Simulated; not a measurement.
# Optical spectrum of Nb2CSe2 (model structure), level by level, part 2 of 2

How far do the settings move the optical read-outs of Nb2CSe2 (model structure)? The structure is a model built here, which may or may not match a known phase.

DFT, PBE, plane-wave PAW, default files, scalar-relativistic, independent-particle optical response without local fields.

So far. Step 4 (Spin-orbit coupling): The strongest peak hardly moves (3.461 to 3.455 eV), at 15 times the base run's time. Step 5 (Functional r2SCAN): The strongest peak goes from 3.46 to 4.94 eV, at 1.9 times the base run's time.

### 7. Settings drawn wide

Against step 3, at the same geometry, the occupations and the smearing width change.

A run with unusual but legal settings.

Contents of input.yaml:

```yaml
crystal:
  lattice:
    - [3.3254829295, 0.0, 0.0]
    - [1.6627414647, 2.8799526968, 0.0]
    - [0.0, 0.0, 20.95]
  atoms:
    - { symbol: Nb, position: [0.3333333333, 0.3333333333, 0.4445292573] }
    - { symbol: Nb, position: [0.6666666667, 0.6666666667, 0.5554707427] }
    - { symbol: Se, position: [0.3333333333, 0.3333333333, 0.6419596905] }
    - { symbol: Se, position: [0.6666666667, 0.6666666667, 0.3580403095] }
    - { symbol: C, position: [0.0, 0.0, 0.5] }
kpoints:
  mp_grid: { grid: [12, 12, 1] }
scf:
  occupations: { method: cold, width: 0.001 }
hamiltonian:
  xc: pbe
  pseudopotentials: { kind: paw }
output:
  optics:
    e_range: [0, 20]
    de: 0.05
    sigma: 0.1
    drude_damping: 0.03
    nscf_kmesh: { grid: [18, 18, 1] }
    bands: { spectra_wanted_up_to: 20 }
```

Launch:

```console
$ dft run input.yaml --threads 4 --pin off --max-ram 8192MiB --backend cpu --events-out ev --progress --plain --runs-dir out
```

Numbers of over 12 decimals in the logs are rounded to 6 here.

The log of the run:

```text
[...]
Crystal: 5 atoms, lattice volume = 200.643 Å³
Basis set: ecut = 420 eV, 3983 PW (Γ)
Bands: 38, of which v1, the nominal top of the filled ones, is band 31 counted from 1 (30 counted from 0)
[...]
k-points: 19 of 144
[...]
SCF 1 converged in 20 iterations: F = -20297.693299 eV  dr2 = 5.51e-12
[...]
SCF converged after 20 iterations
[...]
Free energy (F): -20297.693299 eV
[...]
Fermi energy:    2.827660 eV
[...]
(head of the table of spectra)
# intraband_term = drude
# n_periodic_directions = 2
[...]
# eps1_interband_at_0_completed(xx yy zz) = 26.725861 26.725861 7.749430
# k_sum = mesh_cells
# eps2_relative_error = 0.0006
# drude_weight_relative_error = 0.1074
# eps1_interband_at_0_relative_error = 0.0500
# f_sum_interband_n_eff(xx yy zz) = 36.475121 36.475121 37.207775
# f_sum_interband_n_eff_momentum_only(xx yy zz) = 34.155127 34.155127 34.823261
# fermi_ev = 2.914677
# fermi_mp_grid = 18 18 1
# fermi_mp_shift = 0 0 0
# occupation_method = cold
# smearing_width_ev = 1e-3
# drude_damping_ev = 3e-2
[...]
# drude_plasma_energy_ev(xx yy zz) = 2.387600 2.387600 0.000000
# f_sum_intraband_n_eff(xx yy zz) = 0.829531 0.829531 0.000000
# f_sum_n_eff(xx yy zz) = 37.304653 37.304653 37.207775 of n_electrons = 62.000000
```

The job ended after 76 s (4 threads of Intel Xeon 6975P-C (Granite Rapids), shared host; peak memory 1.9 GiB).

This step gave:

| Quantity | Value |
| --- | --- |
| strongest absorbance peak | 3.460 eV |
| peak absorbance | 23.11 % |
| bands summed | 109 |
| spectra valid up to | 26.93 eV |
| program's estimate of the k-sum error in Im epsilon | 0.06 % |
| electrons in the f-sum | 37.30 |

The absorbance of the free sheet has structure finer than the step of the table below, so its rows give means over 1 eV, whole bins alone (the curve runs from 0.3 to 20 eV). Peaks (eV: height): base run 3.5: 23.2, 4.7: 22.5, 5.8: 18.1, 6.5: 21.8, 7.3: 19.9, 8.8: 19.0, 10.4: 19.6; settings drawn wide 3.5: 23.1, 4.7: 22.6, 5.8: 18.1, 6.5: 21.9, 7.3: 19.8, 8.8: 18.9, 10.4: 19.7.

The runs together. Table of absorbance of the free sheet by photon energy; means over each step:

```
photon energy (eV)  base run (%)  settings drawn wide (%)
                 1          11.8                     12.0
                 2          8.56                     8.55
                 3          15.2                     15.2
                 4          19.6                     19.6
                 5          19.0                     19.0
                 6          15.4                     15.4
                 7          18.1                     18.1
                 8          15.4                     15.4
                 9          17.1                     17.1
                10          16.6                     16.6
                11          14.3                     14.3
                12          12.1                     12.1
                13          11.4                     11.4
                14          10.1                     10.2
                15          8.71                     8.71
                16          6.87                     6.87
                17          5.77                     5.77
                18          5.19                     5.19
                19          4.18                     4.18
```

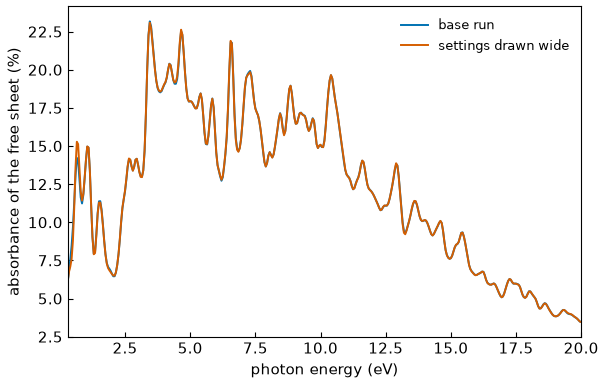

Absorbance of the free sheet against photon energy.

The strongest peak stays at 3.46 eV, at 2.1 times the base run's time.

### 8. Uniaxial strain, x +6.0 %

How does the response follow a deformation of the cell?

Changes to input.yaml since step 7:

```diff
@@ -2,4 +2,4 @@
   lattice:
-    - [3.3254829295, 0.0, 0.0]
-    - [1.6627414647, 2.8799526968, 0.0]
+    - [3.5250119053, 0.0, 0.0]
+    - [1.7625059526, 2.8799526968, 0.0]
     - [0.0, 0.0, 20.95]
@@ -14,3 +14,3 @@
 scf:
-  occupations: { method: cold, width: 0.001 }
+  occupations: { method: fermi_dirac, width: 0.05 }
 hamiltonian:
```

The log of the run:

```text
[...]
Crystal: 5 atoms, lattice volume = 212.682 Å³
Basis set: ecut = 420 eV, 4175 PW (Γ)
Bands: 38, of which v1, the nominal top of the filled ones, is band 31 counted from 1 (30 counted from 0)
[...]
k-points: 43 of 144
[...]
SCF 1 converged in 10 iterations: F = -20297.466940 eV  dr2 = 7.98e-13
[...]
SCF converged after 10 iterations
Free energy (F): -20297.466940 eV
[...]
Fermi energy:    2.417186 eV
[...]
(head of the table of spectra)
# intraband_term = drude
# n_periodic_directions = 2
[...]
# eps1_interband_at_0_completed(xx yy zz) = 39.143357 36.266260 7.663639
# k_sum = mesh_cells
# eps2_relative_error = 0.0011
# drude_weight_relative_error = 0.0032
# eps1_interband_at_0_relative_error = 0.0076
# f_sum_interband_n_eff(xx yy zz) = 36.687933 36.735747 37.387422
# f_sum_interband_n_eff_momentum_only(xx yy zz) = 34.326244 34.352988 34.975712
# fermi_ev = 2.391823
# fermi_mp_grid = 18 18 1
# fermi_mp_shift = 0 0 0
# occupation_method = fermi_dirac
# smearing_width_ev = 5e-2
# drude_damping_ev = 3e-2
[...]
# drude_plasma_energy_ev(xx yy zz) = 2.297930 2.198338 0.000000
# f_sum_intraband_n_eff(xx yy zz) = 0.814496 0.745425 0.000000
# f_sum_n_eff(xx yy zz) = 37.502429 37.481172 37.387422 of n_electrons = 62.000000
```

Elapsed: 79 s, on 4 threads; peak memory 2.7 GiB; 4.7 min of CPU time.

This step gave:

* strongest absorbance peak: 4.349 eV
* peak absorbance: 25.18 %
* bands summed: 117
* spectra valid up to: 27.68 eV
* program's estimate of the k-sum error in Im epsilon: 0.11 %
* electrons in the f-sum: 37.50

The atoms keep their fractional positions in the strained cell; they aren't relaxed.

The strongest peak, at 3.46 eV before, now lies at 4.35 eV, at 2.2 times the base run's time.

### 9. The ladder

Missteps, static runs and runs along another axis are left out of this table.

Times are for 4 threads of Intel Xeon 6975P-C (Granite Rapids), shared host. Results by setting:

```
no.                        run  strongest absorbance peak (eV)   time  memory (GiB)
  1                   spectrum                           3.461   36 s           1.8
  2        spin-orbit coupling                           3.455  9 min           3.9
  3          functional r2SCAN                           4.944   67 s           2.2
  4        settings drawn wide                           3.460   76 s           1.9
  5  uniaxial strain, x +6.0 %                           4.349   79 s           2.7
```

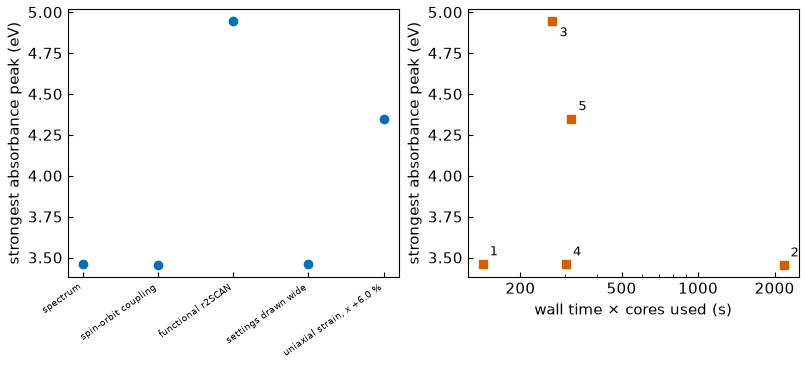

The series as plots; the last panel sets the first result against cost, with the runs numbered as in the table.

### 10. What came out

```
strongest absorbance peak : 3.46 eV
peak absorbance           : 23.2 %
```

In the base run the highest peak of the absorbance, the carriers’ rise at the lowest energies apart, is 23.2 % of normally incident light, at 3.46 eV (E ∥ x, up to 20 eV). The carriers' damping of 0.03 eV is typed, not computed; it shapes the response at the lowest energies. The run has no spin polarisation; magnetic order or correlation, untested here, could change the spectrum. In the base run the cell is 20.9 Å high, and the in-plane polarisability is (ε − 1) times that height over 4π; a run in another cell uses its own height. The Fermi-Dirac width of 0.05 eV acts as an electron temperature of 580 K in the carriers' term.

[Logs are printed without paths, hosts, clocks, repeated set-up lines and the standing remarks that a program may print on its own settings, such as how far it seeks lower states.]

[Hosts, paths, dates, database ids (printed as entryN), source tags and the programs' standing remarks are cut or masked in the printed files.]
